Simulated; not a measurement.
**hypothetical TlCrO2: parallel and opposed starts**

A self-consistent run ends on one state, which hangs on the start. Several orders of hypothetical TlCrO2 are therefore started and their energies compared.

Calculated with an electronic-structure code; PBEsol with U = 2.1 eV on Cr d; plane-wave spin-polarised DFT, collinear, default PAW files, relaxation of atoms and cell.

### Step 1. Set-up

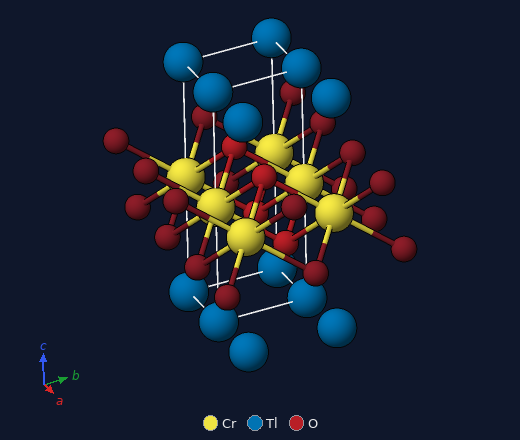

The cell as given, slightly off an axis (chromium yellow, thallium blue, oxygen red). 2×1×1 cells are drawn. Some periodic images of atoms are drawn too.

### Step 2. Coarse relaxation

Lattice and positions are set free, within the symmetry that the program keeps.

File input.yaml:

```yaml
crystal:
  lattice:
    - [3.610625, 0.0, 0.0]
    - [-1.805312, 3.126893, 0.0]
    - [0.0, 0.0, 6.983358]
  atoms:
    - { symbol: Cr, position: [0.0, 0.0, 0.5], spin: 3.0 }
    - { symbol: Tl, position: [0.0, 0.0, 0.0] }
    - { symbol: O, position: [0.66666667, 0.33333333, 0.68330262] }
    - { symbol: O, position: [0.33333333, 0.66666667, 0.31669738] }
magnetization:
  spin_polarized: true
kpoints:
  mp_grid: { grid: [6, 6, 2] }
hamiltonian:
  xc: pbesol
  hubbard: { sites: [{ species: Cr, l: d, u_eff: 2.1 }] }
scf:
  occupations: { method: fermi_dirac, width: 0.1 }
  lower_state_search: "off"
relax:
  adjacent_minimum: "off"
  f_tol: 0.05
  max_steps: 40
  cell: { stress_tol: 0.5 }
```

Command:

```
$ dft run input.yaml --threads 2 --pin off --max-ram 5120MiB --backend cpu --events-out ev --progress --plain --runs-dir out
```

Numbers of over 12 decimals in the logs are rounded to 6 here.

The log of the run:

```text
Cr: projections on atomic orbitals take those of the free atom [Ne] 3s2 3p6 3d5 4s1, of charge +0.00 (hamiltonian.pseudopotentials.projection_atoms); the dataset's partial waves leave at most 7.0e-7 of an orbital's norm unspanned inside its sphere
Tl: projections on atomic orbitals take those of the free atom [Xe 4f14] 5d10 6s2 6p1, of charge +0.00 (hamiltonian.pseudopotentials.projection_atoms); the dataset's partial waves leave at most 3.0e-5 of an orbital's norm unspanned inside its sphere
O: projections on atomic orbitals take those of the free atom [He] 2s2 2p4, of charge +0.00 (hamiltonian.pseudopotentials.projection_atoms); the dataset's partial waves leave at most 1.9e-8 of an orbital's norm unspanned inside its sphere
Engine: dft, aarch64-unknown-linux-gnu
Pseudopotentials: kind: paw
Pseudopotential: Cr, paw, valence charge 14, recommended cutoff 420 eV (normal), Cr.paw
Pseudopotential: Tl, paw, valence charge 13, recommended cutoff 420 eV (normal), Tl.paw
Pseudopotential: O, paw, valence charge 6, recommended cutoff 420 eV (normal), O.paw
Functional definition: PBEsol
  exchange = pbesol_x
  correlation = pbesol_c
Crystal: 4 atoms, lattice volume = 78.842 Å³
Basis set: ecut = 420 eV, 1535 PW (Γ), exchange–correlation on 50×50×96 points (8 copies of the dense FFT grid, shifted against one another)
Bands: 26, of which v1, the nominal top of the filled ones, is band 20 counted from 1 (19 counted from 0)
Symmetry: 12 space group operations
Space group: P-3m1 (ITA 164), of the structure as read, at distance tolerance 4.3e-5 Å
Magnetic group: BNS 164.85 (UNI 1315), of the structure as read, at distance tolerance 4.3e-5 Å
k-points: 14 of 72
Non-local potential: Cr, projectors of the file, l = 0: 3, l = 1: 2, l = 2: 3, l = 3: 1
Non-local potential: Tl, projectors of the file, l = 0: 2, l = 1: 2, l = 2: 2, l = 3: 1
Non-local potential: O, projectors of the file, l = 0: 2, l = 1: 2, l = 2: 1
PAW form: soft (Blöchl's): semilocal exchange-correlation on the pseudo side does not see the compensation charge
PAW frozen core: Cr, regenerated for the run's functional, and the local potential with it (the file was generated under x = pbe(κ = 0.804, μ = 0.219515), c = pbe(β = 0.066725))
PAW frozen core: Tl, regenerated for the run's functional, and the local potential with it (the file was generated under x = pbe(κ = 0.804, μ = 0.219515), c = pbe(β = 0.066725))
PAW frozen core: O, regenerated for the run's functional, and the local potential with it (the file was generated under x = pbe(κ = 0.804, μ = 0.219515), c = pbe(β = 0.066725))
PAW one-centre angular grid: Cr, 590 points (default); XC on 64 Gauss nodes
PAW one-centre angular grid: Tl, 590 points (default); XC on 64 Gauss nodes
PAW one-centre angular grid: O, 110 points (default); XC on 64 Gauss nodes
Initial density: superposition of atomic densities (chi_scale 0.1, normalization cell, long waves kept (reshape's long-wave potential 0.72 eV rms))
Starting moments: Σ|m| = 3 μB on 1 of 4 sites
Initial wavefunctions: pseudopotential atomic-orbital guess
Functional: x = pbesol(κ = 0.804, μ = 0.123457), c = pbesol(β = 0.046)
SCF iter   1: F=—  HF=-15763.286686 eV  |F-HF|=—  |Δ(HF+E_count)|=         —  Δρ=6.12e-2 (↑6.12e-2 ↓5.40e-2)  dr2=1.58e1  dr2_m=4.15e-1  M=2.755 μB ∫|m|=3.766 μB  β_m=0.30  ethr=3.10e-3  ⟨swp⟩=5.6  Hψ=2768  notcnv=0
preconditioner: auto → Kerker (q_TF=auto, 2.426 Å⁻¹)  [metal: Δε(μ)=0.026 eV  Ē_g=10.698 eV  σ=0.100 eV  W_gap=0.06  n_scr=22 (ndim 8)  ℏωp=23.3 eV  f_vac=0.004  D(μ)=4.01/eV (n_scr^D=36)]
spin=Collinear: Kerker preconditioning applied to the charge; magnetization (m = ρ↑ − ρ↓) channel mixes plain (no charge-response kernel on spin).
[...]
relax step   2: F+E_penalty+E_count = -15763.94955501 eV  Δ(F+E_penalty+E_count) = -1.964e0 eV  max|allowed force component| = 1.428e0 eV/Å  Δτ_max = 0.1333 Å  P = -20.727 GPa  Ω = 67.880 Å³  energy of the carried Pulay correction = +2.756e-2 eV  (9 SCF iters, dr2 threshold 4.00e-7 eV, accepted)
[...]
relax step   4: F+E_penalty+E_count = -15765.63522595 eV  Δ(F+E_penalty+E_count) = -4.670e-1 eV  max|allowed force component| = 2.360e-1 eV/Å  Δτ_max = 0.0345 Å  P = -0.569 GPa  Ω = 52.623 Å³  energy of the carried Pulay correction = +7.360e-2 eV  (9 SCF iters, dr2 threshold 4.00e-7 eV, accepted)
[...]
relax step   6: F+E_penalty+E_count = -15765.66668855 eV  Δ(F+E_penalty+E_count) = -3.477e-4 eV  max|allowed force component| = 9.074e-2 eV/Å  Δτ_max = 0.0136 Å  P = -0.261 GPa  Ω = 52.304 Å³  energy of the carried Pulay correction = +7.467e-2 eV  (7 SCF iters, dr2 threshold 4.00e-7 eV, accepted)
[...]
relax step   8: F+E_penalty+E_count = -15765.65178203 eV  Δ(F+E_penalty+E_count) = +1.552e-2 eV  max|allowed force component| = 2.662e-3 eV/Å  Δτ_max = 0.0000 Å  P = -0.478 GPa  Ω = 52.309 Å³  stress off target by 5.00e-1 GPa  SCF on the basis re-selected at this cell (its energy is not comparable with the rows above)  (6 SCF iters)
basis re-selected at this cell: Δ(F+E_penalty+E_count) = +1.552e-2 eV, ΔP = -0.512 GPa vs the last step (what re-selecting the basis moved, of the pressure what is left beyond the Pulay correction that the steps carried, after the strain that the cell walked since its last selection, with what the two solves' SCF thresholds leave and, on support functions, any second-order correction that the steps lacked; it is no measure of the basis error at this ecutwfc). The dense FFT grid was sized anew with the basis: this SCF ran on 24×24×45 points, the steps before it on 25×25×48, so part of this shift can come from that change (see relax.cell in the input reference). [rest of the remark cut]
SCF converged after 6 iterations
Magnetization: 2.8359 μB (20.9180 up, 18.0820 down)
Absolute magnetization: 3.0962 μB (∫|ρ↑−ρ↓|, with the PAW one-centre terms)
Spin contamination: 0.0588 ħ² per cell (⟨S²⟩ above its minimum at these occupations)
Per-site moments (μB) at R_I (Å): [(2.386214, 0.826411), (0.016454, 1.195537), (-0.054793, 0.826411), (-0.054793, 0.826411)]
Free energy (F): -15765.651782 eV
Harris-Foulkes:  -15765.651782 eV  (|F-HF|=1.46e-11)
Internal energy: -15765.620225 eV  (E = F + TS)
E sigma→0 (E₀):  -15765.636003 eV
Entropy (-TS):   -0.031557 eV (-7.889 meV/atom)
Fermi energy:    11.649425 eV
--- Per-component energies (eV) ---
  E_band       = -186.471620
  E_kinetic    = 1022.114541
  E_local      = -3327.112794  (includes V_loc(G=0)·N_el)
  E_nonlocal   = 497.670571
  E_hartree    = 1354.969372
  E_xc         = -512.619140
  E_vxc        = -506.034526  (∫ρ·V_xc dr)
  E_hubbard    = 1.288907  (on-site DFT+U / exact-exchange correction)
  E_vhub       = -2.021039  (the Hubbard potential's part of the band-sum identity)
  E_paw        = -11488.410881  (= ΣΔE_a)
  E_vpaw       = -581.032915  (= ΣTr[D̂ρ^β])
  E_aug_tail   = 0.005110  (compensation charges beyond the density's cutoff)
  E_ewald      = -3313.794750
  E_core_change = 0.268840  (= ΣΔE_core)
  E_smearing   = -0.031557  (= −TS)
  E_closure    = 0.000000  (closes the sum)
  Σ components = -15765.651782   (vs F -15765.651782, Δ=0.00e0)
--- Forces (eV/Å), atoms counted from 1 ---
  atom   1  Cr     0.00000000    -0.00000000     0.00000000
  atom   2  Tl     0.00000000     0.00000000     0.00000000
  atom   3  O     -0.00000000     0.00000000    -0.00266228
  atom   4  O      0.00000000     0.00000000     0.00266228
  max |Σ_I F_I| component: 9.25e-18 eV/Å
--- Stress (GPa, compression-positive) ---
       -0.499589       0.000000       0.000000
        0.000000      -0.499589      -0.000000
        0.000000      -0.000000      -0.434251
  P = ⅓ Tr σ = -0.4778 GPa (-4.778 kbar)
Occupation matrices written to <dir>
--- Relaxed structure (7 steps of the walk, 7 accepted, 1 SCFs on fresh bases) ---
  F+E_penalty+E_count = -15765.65178203 eV   max|allowed force component| = 2.662e-3 eV/Å   (the final SCF, on the basis selected at the relaxed cell)
  cell:  # Å, volume = 52.3094 Å³
    - [3.033367, -2.425224149872994e-7, 0]
    - [-1.516683, 2.626973, 0]
    - [0, 0, 6.564462]
  atoms:
    - { symbol: Cr, position: [0, 0, 0.500000] }
    - { symbol: Tl, position: [0, 0, -4.9681642441267e-19] }
    - { symbol: O, position: [0.666667, 0.333333, 0.648212] }
    - { symbol: O, position: [0.333333, 0.666667, 0.351788] }
```

Wall time 13 s (2 threads of Arm Neoverse V2, shared host); peak memory 0.41 GiB; 25 s of CPU time.

Relaxation path:

```tsv
step	energy less that of the first step (eV)	largest force component (eV/Å)	pressure (GPa)	volume (Å³)
1	0.0000	1.9064	-21.62	78.84
2	-1.9639	1.4281	-20.73	67.88
3	-3.1826	0.5752	-13.98	59.45
4	-3.6496	0.2360	-0.57	52.62
5	-3.6807	0.1361	1.17	52.01
6	-3.6810	0.0907	-0.26	52.30
7	-3.6817	0.0033	0.03	52.31
8*	-3.6661	0.0027	-0.48	52.31
```

Relaxation steps marked * repeat the geometry before them on a plane-wave basis chosen anew for their cell, so energy and pressure can jump there.

The run keeps the 12 symmetry operations that it works with, so distortions that break them were not tested.

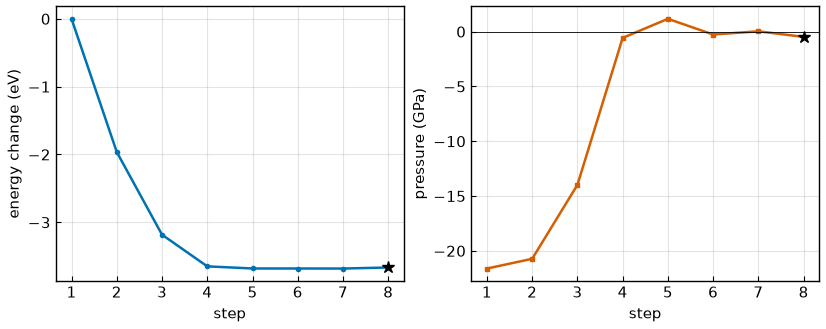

Energy and pressure along the relaxation. Stars mark steps on a basis chosen anew.

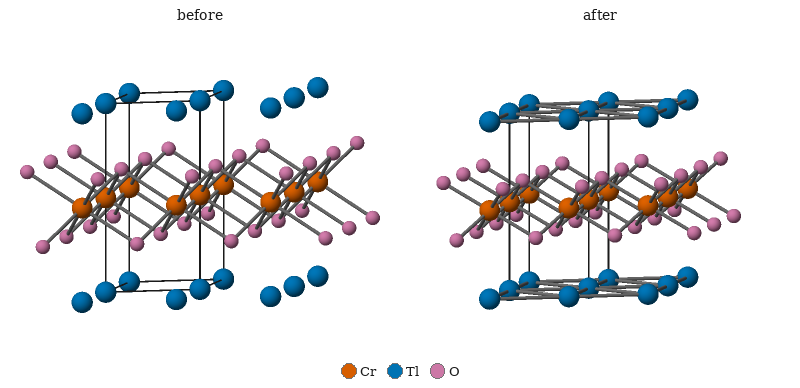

Before and after, at one scale.

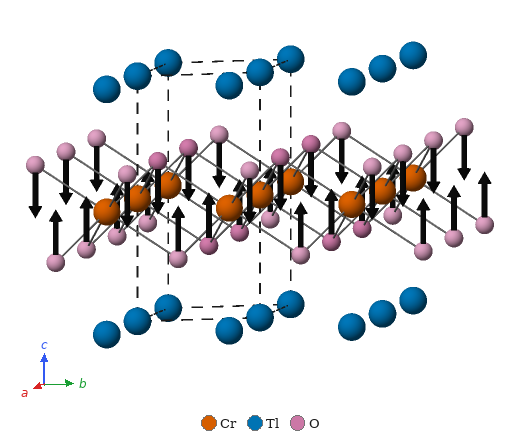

Displacements in the relaxation, exaggerated, measured against the changing cell; the longest in the cell stands for 0.23 Å. 2×2×1 cells are drawn. Some periodic images of atoms are drawn too.

```tsv
cell as run	before	after	change
a (Å)	3.611	3.033	-16.0 %
b (Å)	3.611	3.033	-16.0 %
c (Å)	6.983	6.564	-6.0 %
volume (Å³/atom)	19.71	13.08	-33.7 %
```

The atoms that moved most (Å, as changes of fractional coordinates times the final cell):

```tsv
atom	dx	dy	dz	length
O4	0.000	0.000	0.230	0.230
O3	0.000	0.000	-0.230	0.230
```

The relaxed structure:

```xyz
4
Lattice="3.0334 0.0000 0.0000 -1.5167 2.6270 0.0000 0.0000 0.0000 6.5645" Properties=species:S:1:pos:R:3 pbc="T T T"
Cr    0.0000    0.0000    3.2822
Tl    0.0000    0.0000    0.0000
O     1.5167    0.8757    4.2552
O     0.0000    1.7513    2.3093
```

The relaxation ends with a largest force component of 0.0027 eV/Å and a pressure of -0.48 GPa.

### Step 3. Relaxing the structure

This relaxation starts from the cell in which the run before ended, with a plane-wave basis chosen for that cell.

input.yaml, the sections that differ from step 2:

```yaml
crystal:
  lattice:
    - [3.03336655, -2.4e-07, 0.0]
    - [-1.51668307, 2.62697261, 0.0]
    - [0.0, 0.0, 6.56446173]
  atoms:
    - { symbol: Cr, position: [0.0, 0.0, 0.5], spin: 3.0 }
    - { symbol: Tl, position: [0.0, 0.0, 0.0] }
    - { symbol: O, position: [0.66666667, 0.33333333, 0.64821163] }
    - { symbol: O, position: [0.33333333, 0.66666667, 0.35178837] }
kpoints:
  mp_grid: { grid: [8, 8, 4] }
relax:
  adjacent_minimum: "off"
  f_tol: 0.01
  max_steps: 60
  cell: {}
# magnetization, hamiltonian, scf: as in step 2
```

The log of the run:

```text
[...]
Crystal: 4 atoms, lattice volume = 52.309 Å³
Basis set: ecut = 420 eV, 1017 PW (Γ), exchange–correlation on 48×48×90 points (8 copies of the dense FFT grid, shifted against one another)
Bands: 26, of which v1, the nominal top of the filled ones, is band 20 counted from 1 (19 counted from 0)
Symmetry: 12 space group operations
[...]
k-points: 35 of 256
[...]
Starting moments: Σ|m| = 3 μB on 1 of 4 sites
[...]
SCF iter   1: F=—  HF=-15770.369017 eV  |F-HF|=—  |Δ(HF+E_count)|=         —  Δρ=1.57e-1 (↑1.57e-1 ↓5.62e-2)  dr2=6.44e1  dr2_m=1.58e0  M=1.206 μB ∫|m|=1.780 μB  β_m=0.30  ethr=3.10e-3  ⟨swp⟩=6.0  Hψ=7462  notcnv=0
[...]
SCF iter  15: F=-15765.614640 eV  HF=-15765.614640 eV  |F-HF|=2.46e-8  |Δ(HF+E_count)|=   2.93e-8  Δρ=4.27e-6 (↑4.27e-6 ↓1.96e-6)  dr2=3.42e-8  dr2_m=1.78e-9  M=2.859 μB ∫|m|=3.106 μB  ethr=2.56e-10  ⟨swp⟩=3.1  Hψ=4714  notcnv=0
SCF 1 converged in 15 iterations: F = -15765.614640 eV  dr2 = 3.42e-8
[...]
relax step   1: F+E_penalty+E_count = -15765.61464042 eV  Δ(F+E_penalty+E_count) = +0.000e0 eV  max|allowed force component| = 6.929e-2 eV/Å  Δτ_max = 0.0000 Å  P = -0.062 GPa  Ω = 52.309 Å³  (15 SCF iters, dr2 threshold 1.00e-7 eV, accepted)
[...]
relax step   2: F+E_penalty+E_count = -15765.61746783 eV  Δ(F+E_penalty+E_count) = -2.827e-3 eV  max|allowed force component| = 1.364e-2 eV/Å  Δτ_max = 0.0174 Å  P = +1.368 GPa  Ω = 51.459 Å³  energy of the carried Pulay correction = +2.981e-3 eV  (7 SCF iters, dr2 threshold 4.00e-7 eV, rejected (line search))
[...]
relax step   4: F+E_penalty+E_count = -15765.61877895 eV  Δ(F+E_penalty+E_count) = -2.359e-4 eV  max|allowed force component| = 1.963e-3 eV/Å  Δτ_max = 0.0015 Å  P = +0.031 GPa  Ω = 52.041 Å³  energy of the carried Pulay correction = +9.348e-4 eV  (5 SCF iters, dr2 threshold 1.79e-8 eV, accepted)
[...]
relax step   5: F+E_penalty+E_count = -15765.61795201 eV  Δ(F+E_penalty+E_count) = +8.269e-4 eV  max|allowed force component| = 1.969e-3 eV/Å  Δτ_max = 0.0000 Å  P = +0.006 GPa  Ω = 52.041 Å³  stress off target by 3.75e-2 GPa  SCF on the basis re-selected at this cell (its energy is not comparable with the rows above)  (6 SCF iters)
[...]
SCF converged after 6 iterations
Magnetization: 2.8834 μB (20.9417 up, 18.0583 down)
Absolute magnetization: 3.1251 μB (∫|ρ↑−ρ↓|, with the PAW one-centre terms)
[...]
Per-site moments (μB) at R_I (Å): [(2.409278, 0.828179), (0.018885, 1.185494), (-0.049114, 0.828179), (-0.049114, 0.828179)]
Free energy (F): -15765.617952 eV
[...]
Internal energy: -15765.588980 eV  (E = F + TS)
E sigma→0 (E₀):  -15765.603466 eV
Entropy (-TS):   -0.028972 eV (-7.243 meV/atom)
Fermi energy:    11.813585 eV
[...]
--- Forces (eV/Å), atoms counted from 1 ---
  atom   1  Cr    -0.00000000     0.00000000     0.00000000
  atom   2  Tl     0.00000000     0.00000000     0.00000000
  atom   3  O      0.00000000     0.00000000     0.00196885
  atom   4  O     -0.00000000    -0.00000000    -0.00196885
  max |Σ_I F_I| component: 2.78e-17 eV/Å
--- Stress (GPa, compression-positive) ---
        0.028317       0.000000      -0.000000
       -0.000000       0.028317      -0.000000
       -0.000000      -0.000000      -0.037532
  P = ⅓ Tr σ = 0.0064 GPa (0.064 kbar)
Occupation matrices written to <dir>
--- Relaxed structure (4 steps of the walk, 3 accepted, 1 SCFs on fresh bases) ---
[...]
cell:  # Å, volume = 52.0414 Å³
    - [3.040920, -2.389503175927468e-7, -1.2744989531333495e-18]
    - [-1.520460, 2.633514, 1.27449895313335e-18]
    - [-2.7581233877794453e-18, 1.592403569364233e-18, 6.498430]
  atoms:
    - { symbol: Cr, position: [0, 0, 0.500000] }
    - { symbol: Tl, position: [0, 0, 0] }
    - { symbol: O, position: [0.666667, 0.333333, 0.649868] }
    - { symbol: O, position: [0.333333, 0.666667, 0.350132] }
```

Wall time 14 s (2 threads); peak memory 0.44 GiB.

Relaxation path:

```tsv
step	energy less that of the first step (eV)	largest force component (eV/Å)	pressure (GPa)	volume (Å³)
1	0.0000	0.0693	-0.06	52.31
2	-0.0028	0.0136	1.37	51.46
3	-0.0039	0.0123	-0.07	52.10
4	-0.0041	0.0020	0.03	52.04
5*	-0.0033	0.0020	0.01	52.04
```

Relaxation steps marked * repeat the geometry before them on a plane-wave basis chosen anew for their cell, so energy and pressure can jump there. Relaxation step 2 was tried and not accepted.

The run keeps the 12 symmetry operations that it works with, so distortions that break them were not tested.

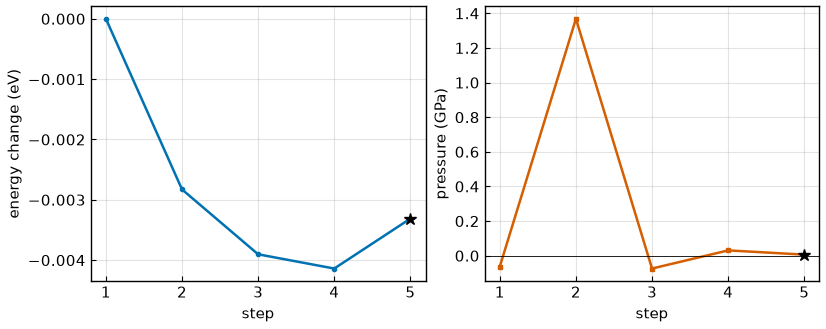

Energy and pressure along the relaxation. Stars mark steps on a basis chosen anew.

```tsv
conventional cell, symmetrised	before	after	change
a (Å)	3.033	3.041	+0.2 %
b (Å)	3.033	3.041	+0.2 %
c (Å)	6.564	6.498	-1.0 %
volume (Å³/atom)	13.08	13.01	-0.5 %
```

The atoms that moved most (Å, as changes of fractional coordinates times the final cell):

```tsv
atom	dx	dy	dz	length
O3	0.000	0.000	0.011	0.011
O4	0.000	0.000	-0.011	0.011
```

The relaxed structure:

```xyz
4
Lattice="3.0409 0.0000 0.0000 -1.5205 2.6335 0.0000 0.0000 0.0000 6.4984" Properties=species:S:1:pos:R:3 pbc="T T T"
Cr    0.0000    0.0000    3.2492
Tl    0.0000    0.0000    0.0000
O     1.5205    0.8778    4.2231
O     0.0000    1.7557    2.2753
```

The relaxation ends with a largest force component of 0.0020 eV/Å and a pressure of 0.01 GPa.

[end of part 1 of 2]

[Logs and program files are shortened in this print: banners, set-up blocks, solver, clock and traceback lines can be left out without a mark of their own.]

[Logs are printed without paths, hosts, clocks, repeated set-up lines and the standing remarks that a program may print on its own settings, such as how far it seeks lower states.]

[Hosts, paths, dates, database ids (printed as entryN), source tags and the programs' standing remarks are cut or masked in the printed files.]

[Where a cell is said to come from a database of computed structures, the database is the Materials Project.]
